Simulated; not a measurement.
# Geometry relaxation of C₃H₄Cl (charge +1) (part 1 of 4)

- system: C₃H₄Cl, charge +1
- method: RKS PBE-D4/def2-SVP

Figures and captions count atoms from 1; the log counts them from 0 in places.

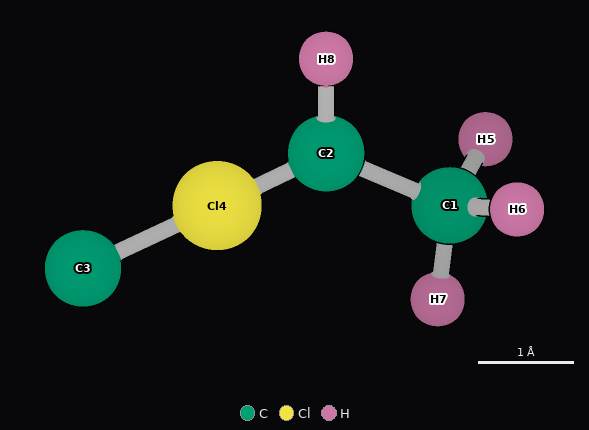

The starting structure (ball-and-stick view, seen at a tilt; atoms are numbered from 1 in the order of the input).

## Input
```yaml
crystal:
  periodic: [false, false, false]
  atoms:
    - {symbol: C, position_ang: [-0.131147, 1.002840, 0.237483]}
    - {symbol: C, position_ang: [-0.206912, -0.501452, 0.189270]}
    - {symbol: C, position_ang: [1.177618, -2.273366, -1.533112]}
    - {symbol: Cl, position_ang: [0.418981, -1.292443, -0.588259]}
    - {symbol: H, position_ang: [-1.134896, 1.395667, 0.063453]}
    - {symbol: H, position_ang: [0.189572, 1.291566, 1.240400]}
    - {symbol: H, position_ang: [0.558549, 1.397643, -0.503796]}
    - {symbol: H, position_ang: [-0.871764, -1.020445, 0.894550]}
basis:
  gaussian: {orbitals: def2-SVP}
total_charge: 1
hamiltonian: {xc: pbe, dispersion: d4}
relax: {f_tol: 0.03, max_steps: 250}
```

Hardware: 2 threads of Arm Neoverse V1, 23 GiB of memory available, shared host.

Launch command:
```bash
dft run in.yaml --threads 2 --pin off --events-out ev --progress --plain --max-ram 4352MiB
```

## Output
```
Functional definition: PBE
  name "PBE"
  cite "Perdew, Burke & Ernzerhof, Phys. Rev. Lett. 77, 3865 (1996) doi:10.1103/PhysRevLett.77.3865"
  parent pbe
  parameter kappa = 0.804
  parameter beta = 0.06672455060314922
  exchange = pbe_x(kappa = kappa, mu = beta*pi^2/3)
  correlation = pbe_c(beta = beta)
901 factors; their error is unknown
mean field evaluation 1: about -15644.0196 eV, gradient 8.5e1 eV
mean field evaluation 2: about -15486.3752 eV, gradient 2.3e2 eV
mean field evaluation 4: about -15642.9606 eV, gradient 8.3e1 eV
mean field evaluation 8: about -15661.3795 eV, gradient 1.2e0 eV
mean field evaluation 16: about -15661.3488 eV, gradient 1.8e-3 eV
mean field -15661.34881398 eV, -575.5439532703 hartree, gradient 3.3e-5 eV, S^2 0.000000; 0 other end points of the search recorded, 0 dependent functions left out
the calculation of the forces begins
reference -15661.34884212 eV, -575.5439543043 hartree; 19, 19 occupied and 61, 61 virtual orbitals, 901 factors
relax step   1: F+E_penalty+E_count = -15661.47408751 eV  Δ(F+E_penalty+E_count) = +0.000e0 eV  max|allowed force component| = 2.037e1 eV/Å  Δτ_max = 0.0000 Å  (30 SCF iters, accepted)
these checks for a lower state are left out or cut short: starts, cluster_reference, orbital_swaps, neighbouring_geometries, increment
901 factors; their error is unknown
mean field -15664.81283755 eV, -575.6712537884 hartree, gradient 7.2e-6 eV, S^2 0.000000; 0 other end points of the search recorded, 0 dependent functions left out
the calculation of the forces begins
reference -15664.81286636 eV, -575.6712548472 hartree; 19, 19 occupied and 61, 61 virtual orbitals, 901 factors
relax step   2: F+E_penalty+E_count = -15664.93453802 eV  Δ(F+E_penalty+E_count) = -3.460e0 eV  max|allowed force component| = 7.872e0 eV/Å  Δτ_max = 0.1387 Å  (38 SCF iters, accepted)
[... from here on the SCF iterations and repeated set-up lines of each step are left out, up to the last step ...]
relax step   3: F+E_penalty+E_count = -15665.60965971 eV  Δ(F+E_penalty+E_count) = -6.751e-1 eV  max|allowed force component| = 4.349e0 eV/Å  Δτ_max = 0.2000 Å  (38 SCF iters, accepted)
relax step   4: F+E_penalty+E_count = -15666.30840728 eV  Δ(F+E_penalty+E_count) = -6.987e-1 eV  max|allowed force component| = 6.232e-1 eV/Å  Δτ_max = 0.1689 Å  (38 SCF iters, accepted)
relax step   5: F+E_penalty+E_count = -15666.36225224 eV  Δ(F+E_penalty+E_count) = -5.384e-2 eV  max|allowed force component| = 1.812e-1 eV/Å  Δτ_max = 0.0758 Å  (32 SCF iters, accepted)
relax step   6: F+E_penalty+E_count = -15666.36952132 eV  Δ(F+E_penalty+E_count) = -7.269e-3 eV  max|allowed force component| = 6.587e-2 eV/Å  Δτ_max = 0.0463 Å  (33 SCF iters, accepted)
relax step   7: F+E_penalty+E_count = -15666.37087278 eV  Δ(F+E_penalty+E_count) = -1.351e-3 eV  max|allowed force component| = 8.647e-2 eV/Å  Δτ_max = 0.0172 Å  (32 SCF iters, accepted)
relax step   8: F+E_penalty+E_count = -15666.37215282 eV  Δ(F+E_penalty+E_count) = -1.280e-3 eV  max|allowed force component| = 9.144e-2 eV/Å  Δτ_max = 0.0092 Å  (32 SCF iters, accepted)
relax step   9: F+E_penalty+E_count = -15666.39454131 eV  Δ(F+E_penalty+E_count) = -2.239e-2 eV  max|allowed force component| = 3.260e-1 eV/Å  Δτ_max = 0.0695 Å  (30 SCF iters, accepted)
relax step  10: F+E_penalty+E_count = -15666.42567215 eV  Δ(F+E_penalty+E_count) = -3.113e-2 eV  max|allowed force component| = 5.387e-1 eV/Å  Δτ_max = 0.0605 Å  (32 SCF iters, accepted)
relax step  11: F+E_penalty+E_count = -15666.46466343 eV  Δ(F+E_penalty+E_count) = -3.899e-2 eV  max|allowed force component| = 6.894e-1 eV/Å  Δτ_max = 0.0429 Å  (32 SCF iters, accepted)
relax step  12: F+E_penalty+E_count = -15666.51023359 eV  Δ(F+E_penalty+E_count) = -4.557e-2 eV  max|allowed force component| = 7.741e-1 eV/Å  Δτ_max = 0.0398 Å  (32 SCF iters, accepted)
relax step  13: F+E_penalty+E_count = -15666.55831094 eV  Δ(F+E_penalty+E_count) = -4.808e-2 eV  max|allowed force component| = 8.129e-1 eV/Å  Δτ_max = 0.0403 Å  (32 SCF iters, accepted)
relax step  14: F+E_penalty+E_count = -15666.60549520 eV  Δ(F+E_penalty+E_count) = -4.718e-2 eV  max|allowed force component| = 8.217e-1 eV/Å  Δτ_max = 0.0371 Å  (32 SCF iters, accepted)
relax step  15: F+E_penalty+E_count = -15666.78684198 eV  Δ(F+E_penalty+E_count) = -1.813e-1 eV  max|allowed force component| = 8.048e-1 eV/Å  Δτ_max = 0.1947 Å  (37 SCF iters, accepted)
relax step  16: F+E_penalty+E_count = -15666.87455872 eV  Δ(F+E_penalty+E_count) = -8.772e-2 eV  max|allowed force component| = 6.855e-1 eV/Å  Δτ_max = 0.1342 Å  (37 SCF iters, accepted)
relax step  17: F+E_penalty+E_count = -15666.85529249 eV  Δ(F+E_penalty+E_count) = +1.927e-2 eV  max|allowed force component| = 1.568e0 eV/Å  Δτ_max = 0.1948 Å  (37 SCF iters, rejected (line search))
relax step  18: F+E_penalty+E_count = -15666.95813858 eV  Δ(F+E_penalty+E_count) = -8.358e-2 eV  max|allowed force component| = 4.347e-1 eV/Å  Δτ_max = 0.0955 Å  (33 SCF iters, accepted)
relax step  19: F+E_penalty+E_count = -15667.02344933 eV  Δ(F+E_penalty+E_count) = -6.531e-2 eV  max|allowed force component| = 4.920e-1 eV/Å  Δτ_max = 0.0982 Å  (33 SCF iters, accepted)
relax step  20: F+E_penalty+E_count = -15667.10415798 eV  Δ(F+E_penalty+E_count) = -8.071e-2 eV  max|allowed force component| = 3.443e-1 eV/Å  Δτ_max = 0.1500 Å  (39 SCF iters, accepted)
relax step  21: F+E_penalty+E_count = -15667.17333033 eV  Δ(F+E_penalty+E_count) = -6.917e-2 eV  max|allowed force component| = 3.403e-1 eV/Å  Δτ_max = 0.1987 Å  (38 SCF iters, accepted)
relax step  22: F+E_penalty+E_count = -15667.20350432 eV  Δ(F+E_penalty+E_count) = -3.017e-2 eV  max|allowed force component| = 1.993e-1 eV/Å  Δτ_max = 0.2000 Å  (36 SCF iters, accepted)
relax step  23: F+E_penalty+E_count = -15667.14896089 eV  Δ(F+E_penalty+E_count) = +5.454e-2 eV  max|allowed force component| = 1.423e0 eV/Å  Δτ_max = 0.1918 Å  (40 SCF iters, rejected (line search))
relax step  24: F+E_penalty+E_count = -15667.22154132 eV  Δ(F+E_penalty+E_count) = -1.804e-2 eV  max|allowed force component| = 1.623e-1 eV/Å  Δτ_max = 0.0959 Å  (31 SCF iters, accepted)
relax step  25: F+E_penalty+E_count = -15667.22860814 eV  Δ(F+E_penalty+E_count) = -7.067e-3 eV  max|allowed force component| = 2.511e-1 eV/Å  Δτ_max = 0.0997 Å  (30 SCF iters, accepted)
relax step  26: F+E_penalty+E_count = -15667.23455822 eV  Δ(F+E_penalty+E_count) = -5.950e-3 eV  max|allowed force component| = 5.987e-1 eV/Å  Δτ_max = 0.1495 Å  (40 SCF iters, accepted)
relax step  27: F+E_penalty+E_count = -15667.24309018 eV  Δ(F+E_penalty+E_count) = -8.532e-3 eV  max|allowed force component| = 3.552e-1 eV/Å  Δτ_max = 0.0608 Å  (32 SCF iters, accepted)
relax step  28: F+E_penalty+E_count = -15667.25284971 eV  Δ(F+E_penalty+E_count) = -9.760e-3 eV  max|allowed force component| = 1.552e-1 eV/Å  Δτ_max = 0.1269 Å  (40 SCF iters, accepted)
relax step  29: F+E_penalty+E_count = -15667.25961393 eV  Δ(F+E_penalty+E_count) = -6.764e-3 eV  max|allowed force component| = 3.247e-1 eV/Å  Δτ_max = 0.1915 Å  (39 SCF iters, accepted)
relax step  30: F+E_penalty+E_count = -15667.26936213 eV  Δ(F+E_penalty+E_count) = -9.748e-3 eV  max|allowed force component| = 2.512e-1 eV/Å  Δτ_max = 0.0911 Å  (31 SCF iters, accepted)
relax step  31: F+E_penalty+E_count = -15667.28871729 eV  Δ(F+E_penalty+E_count) = -1.936e-2 eV  max|allowed force component| = 2.407e-1 eV/Å  Δτ_max = 0.1950 Å  (31 SCF iters, accepted)
relax step  32: F+E_penalty+E_count = -15667.30677243 eV  Δ(F+E_penalty+E_count) = -1.806e-2 eV  max|allowed force component| = 2.749e-1 eV/Å  Δτ_max = 0.1933 Å  (31 SCF iters, accepted)
relax step  33: F+E_penalty+E_count = -15667.31616628 eV  Δ(F+E_penalty+E_count) = -9.394e-3 eV  max|allowed force component| = 1.951e-1 eV/Å  Δτ_max = 0.0520 Å  (32 SCF iters, accepted)
relax step  34: F+E_penalty+E_count = -15667.32982224 eV  Δ(F+E_penalty+E_count) = -1.366e-2 eV  max|allowed force component| = 3.655e-1 eV/Å  Δτ_max = 0.1958 Å  (31 SCF iters, accepted)
relax step  35: F+E_penalty+E_count = -15667.32090092 eV  Δ(F+E_penalty+E_count) = +8.921e-3 eV  max|allowed force component| = 6.748e-1 eV/Å  Δτ_max = 0.1961 Å  (39 SCF iters, rejected (line search))
relax step  36: F+E_penalty+E_count = -15667.33186901 eV  Δ(F+E_penalty+E_count) = -2.047e-3 eV  max|allowed force component| = 6.891e-1 eV/Å  Δτ_max = 0.0976 Å  (31 SCF iters, accepted)
relax step  37: F+E_penalty+E_count = -15667.35515211 eV  Δ(F+E_penalty+E_count) = -2.328e-2 eV  max|allowed force component| = 2.510e-1 eV/Å  Δτ_max = 0.0968 Å  (32 SCF iters, accepted)
relax step  38: F+E_penalty+E_count = -15667.35744400 eV  Δ(F+E_penalty+E_count) = -2.292e-3 eV  max|allowed force component| = 2.322e-1 eV/Å  Δτ_max = 0.0450 Å  (31 SCF iters, accepted)
relax step  39: F+E_penalty+E_count = -15667.35992697 eV  Δ(F+E_penalty+E_count) = -2.483e-3 eV  max|allowed force component| = 2.127e-1 eV/Å  Δτ_max = 0.0145 Å  (33 SCF iters, accepted)
relax step  40: F+E_penalty+E_count = -15667.36430565 eV  Δ(F+E_penalty+E_count) = -4.379e-3 eV  max|allowed force component| = 9.902e-2 eV/Å  Δτ_max = 0.0467 Å  (32 SCF iters, accepted)
relax step  41: F+E_penalty+E_count = -15667.36731087 eV  Δ(F+E_penalty+E_count) = -3.005e-3 eV  max|allowed force component| = 1.075e-1 eV/Å  Δτ_max = 0.0551 Å  (31 SCF iters, accepted)
relax step  42: F+E_penalty+E_count = -15667.37521715 eV  Δ(F+E_penalty+E_count) = -7.906e-3 eV  max|allowed force component| = 2.972e-1 eV/Å  Δτ_max = 0.0815 Å  (31 SCF iters, accepted)
relax step  43: F+E_penalty+E_count = -15667.38904141 eV  Δ(F+E_penalty+E_count) = -1.382e-2 eV  max|allowed force component| = 6.890e-1 eV/Å  Δτ_max = 0.1355 Å  (39 SCF iters, accepted)
relax step  44: F+E_penalty+E_count = -15667.43184538 eV  Δ(F+E_penalty+E_count) = -4.280e-2 eV  max|allowed force component| = 5.467e-1 eV/Å  Δτ_max = 0.0671 Å  (33 SCF iters, accepted)
relax step  45: F+E_penalty+E_count = -15667.40355025 eV  Δ(F+E_penalty+E_count) = +2.830e-2 eV  max|allowed force component| = 2.337e0 eV/Å  Δτ_max = 0.1957 Å  (39 SCF iters, rejected (line search))
relax step  46: F+E_penalty+E_count = -15667.49797429 eV  Δ(F+E_penalty+E_count) = -6.613e-2 eV  max|allowed force component| = 3.847e-1 eV/Å  Δτ_max = 0.0978 Å  (30 SCF iters, accepted)
relax step  47: F+E_penalty+E_count = -15667.55057296 eV  Δ(F+E_penalty+E_count) = -5.260e-2 eV  max|allowed force component| = 5.686e-1 eV/Å  Δτ_max = 0.0976 Å  (31 SCF iters, accepted)
relax step  48: F+E_penalty+E_count = -15667.58720152 eV  Δ(F+E_penalty+E_count) = -3.663e-2 eV  max|allowed force component| = 4.648e-1 eV/Å  Δτ_max = 0.1405 Å  (32 SCF iters, accepted)
relax step  49: F+E_penalty+E_count = -15667.60180394 eV  Δ(F+E_penalty+E_count) = -1.460e-2 eV  max|allowed force component| = 5.270e-1 eV/Å  Δτ_max = 0.0867 Å  (33 SCF iters, accepted)
relax step  50: F+E_penalty+E_count = -15667.61023033 eV  Δ(F+E_penalty+E_count) = -8.426e-3 eV  max|allowed force component| = 6.014e-1 eV/Å  Δτ_max = 0.0255 Å  (32 SCF iters, accepted)
relax step  51: F+E_penalty+E_count = -15667.61401609 eV  Δ(F+E_penalty+E_count) = -3.786e-3 eV  max|allowed force component| = 2.578e-1 eV/Å  Δτ_max = 0.0777 Å  (32 SCF iters, accepted)
relax step  52: F+E_penalty+E_count = -15667.61784817 eV  Δ(F+E_penalty+E_count) = -3.832e-3 eV  max|allowed force component| = 2.355e-1 eV/Å  Δτ_max = 0.0602 Å  (31 SCF iters, accepted)
relax step  53: F+E_penalty+E_count = -15667.62238376 eV  Δ(F+E_penalty+E_count) = -4.536e-3 eV  max|allowed force component| = 2.771e-1 eV/Å  Δτ_max = 0.0682 Å  (32 SCF iters, accepted)
relax step  54: F+E_penalty+E_count = -15667.62830240 eV  Δ(F+E_penalty+E_count) = -5.919e-3 eV  max|allowed force component| = 1.952e-1 eV/Å  Δτ_max = 0.0483 Å  (31 SCF iters, accepted)
relax step  55: F+E_penalty+E_count = -15667.63529488 eV  Δ(F+E_penalty+E_count) = -6.992e-3 eV  max|allowed force component| = 3.835e-1 eV/Å  Δτ_max = 0.1932 Å  (30 SCF iters, accepted)
relax step  56: F+E_penalty+E_count = -15667.63958802 eV  Δ(F+E_penalty+E_count) = -4.293e-3 eV  max|allowed force component| = 1.633e-1 eV/Å  Δτ_max = 0.0391 Å  (33 SCF iters, accepted)
relax step  57: F+E_penalty+E_count = -15667.64360116 eV  Δ(F+E_penalty+E_count) = -4.013e-3 eV  max|allowed force component| = 1.643e-1 eV/Å  Δτ_max = 0.0458 Å  (32 SCF iters, accepted)
relax step  58: F+E_penalty+E_count = -15667.65059978 eV  Δ(F+E_penalty+E_count) = -6.999e-3 eV  max|allowed force component| = 4.177e-1 eV/Å  Δτ_max = 0.1871 Å  (31 SCF iters, accepted)
relax step  59: F+E_penalty+E_count = -15667.66134225 eV  Δ(F+E_penalty+E_count) = -1.074e-2 eV  max|allowed force component| = 3.823e-1 eV/Å  Δτ_max = 0.0530 Å  (31 SCF iters, accepted)
relax step  60: F+E_penalty+E_count = -15667.70683930 eV  Δ(F+E_penalty+E_count) = -4.550e-2 eV  max|allowed force component| = 6.238e-1 eV/Å  Δτ_max = 0.1971 Å  (32 SCF iters, accepted)
relax step  61: F+E_penalty+E_count = -15667.77233182 eV  Δ(F+E_penalty+E_count) = -6.549e-2 eV  max|allowed force component| = 9.190e-1 eV/Å  Δτ_max = 0.1942 Å  (31 SCF iters, accepted)
relax step  62: F+E_penalty+E_count = -15667.89913980 eV  Δ(F+E_penalty+E_count) = -1.268e-1 eV  max|allowed force component| = 7.266e-1 eV/Å  Δτ_max = 0.1949 Å  (31 SCF iters, accepted)
relax step  63: F+E_penalty+E_count = -15668.02692330 eV  Δ(F+E_penalty+E_count) = -1.278e-1 eV  max|allowed force component| = 9.659e-1 eV/Å  Δτ_max = 0.1952 Å  (32 SCF iters, accepted)
relax step  64: F+E_penalty+E_count = -15668.17638049 eV  Δ(F+E_penalty+E_count) = -1.495e-1 eV  max|allowed force component| = 7.543e-1 eV/Å  Δτ_max = 0.1905 Å  (34 SCF iters, accepted)
relax step  65: F+E_penalty+E_count = -15668.31727186 eV  Δ(F+E_penalty+E_count) = -1.409e-1 eV  max|allowed force component| = 9.983e-1 eV/Å  Δτ_max = 0.1950 Å  (33 SCF iters, accepted)
relax step  66: F+E_penalty+E_count = -15668.44185836 eV  Δ(F+E_penalty+E_count) = -1.246e-1 eV  max|allowed force component| = 1.637e0 eV/Å  Δτ_max = 0.1922 Å  (40 SCF iters, accepted)
relax step  67: F+E_penalty+E_count = -15668.51542974 eV  Δ(F+E_penalty+E_count) = -7.357e-2 eV  max|allowed force component| = 1.861e0 eV/Å  Δτ_max = 0.1749 Å  (40 SCF iters, accepted)
relax step  68: F+E_penalty+E_count = -15668.84429099 eV  Δ(F+E_penalty+E_count) = -3.289e-1 eV  max|allowed force component| = 1.821e0 eV/Å  Δτ_max = 0.1997 Å  (39 SCF iters, accepted)
relax step  69: F+E_penalty+E_count = -15669.09229021 eV  Δ(F+E_penalty+E_count) = -2.480e-1 eV  max|allowed force component| = 8.325e-1 eV/Å  Δτ_max = 0.1949 Å  (36 SCF iters, accepted)
relax step  70: F+E_penalty+E_count = -15669.16883841 eV  Δ(F+E_penalty+E_count) = -7.655e-2 eV  max|allowed force component| = 5.404e-1 eV/Å  Δτ_max = 0.1953 Å  (30 SCF iters, accepted)
relax step  71: F+E_penalty+E_count = -15669.18753950 eV  Δ(F+E_penalty+E_count) = -1.870e-2 eV  max|allowed force component| = 3.038e-1 eV/Å  Δτ_max = 0.0728 Å  (31 SCF iters, accepted)
relax step  72: F+E_penalty+E_count = -15669.19563899 eV  Δ(F+E_penalty+E_count) = -8.099e-3 eV  max|allowed force component| = 1.347e-1 eV/Å  Δτ_max = 0.0310 Å  (33 SCF iters, accepted)
relax step  73: F+E_penalty+E_count = -15669.19494627 eV  Δ(F+E_penalty+E_count) = +6.927e-4 eV  max|allowed force component| = 1.622e-1 eV/Å  Δτ_max = 0.0246 Å  (31 SCF iters, rejected (line search))
relax step  74: F+E_penalty+E_count = -15669.19862788 eV  Δ(F+E_penalty+E_count) = -2.989e-3 eV  max|allowed force component| = 4.260e-2 eV/Å  Δτ_max = 0.0119 Å  (32 SCF iters, accepted)
relax step  75: F+E_penalty+E_count = -15669.19918999 eV  Δ(F+E_penalty+E_count) = -5.621e-4 eV  max|allowed force component| = 3.513e-2 eV/Å  Δτ_max = 0.0147 Å  (33 SCF iters, accepted)
these checks for a lower state are left out or cut short: starts, cluster_reference, orbital_swaps, neighbouring_geometries, increment
901 factors; their error is unknown
mean field -15669.07345590 eV, -575.8278286251 hartree, gradient 1.6e-5 eV, S^2 0.000000; 0 other end points of the search recorded, 0 dependent functions left out
the calculation of the forces begins
reference -15669.07348303 eV, -575.8278296218 hartree; 19, 19 occupied and 61, 61 virtual orbitals, 901 factors
relax step  76: F+E_penalty+E_count = -15669.19931020 eV  Δ(F+E_penalty+E_count) = -1.202e-4 eV  max|allowed force component| = 1.164e-2 eV/Å  Δτ_max = 0.0034 Å  (25 SCF iters, accepted)
901 factors; their error is unknown
mean field evaluation 576: about -15669.0734 eV, gradient 5.3e-2 eV
```

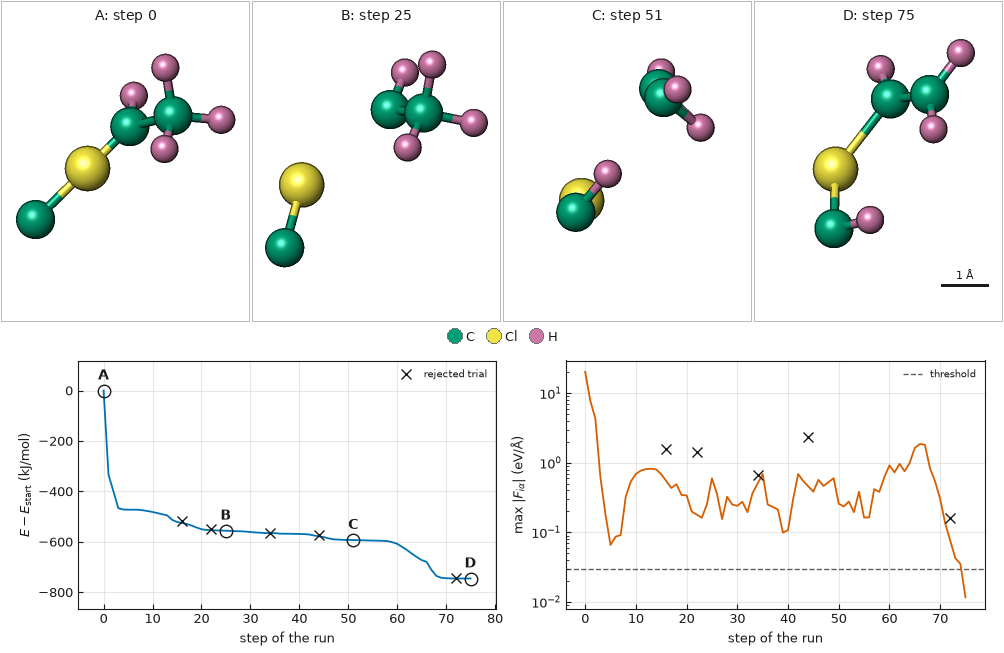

Frames of the relaxation (ball-and-stick view, seen at a tilt) above the curves, on which the letters mark them (the first geometry is step 0 here and step 1 in the log).

Cost: the run behind this (8 atoms in its input) took 86 s (wall time) on 2 threads of Arm Neoverse V1. The machine was shared, and the program was a development build.
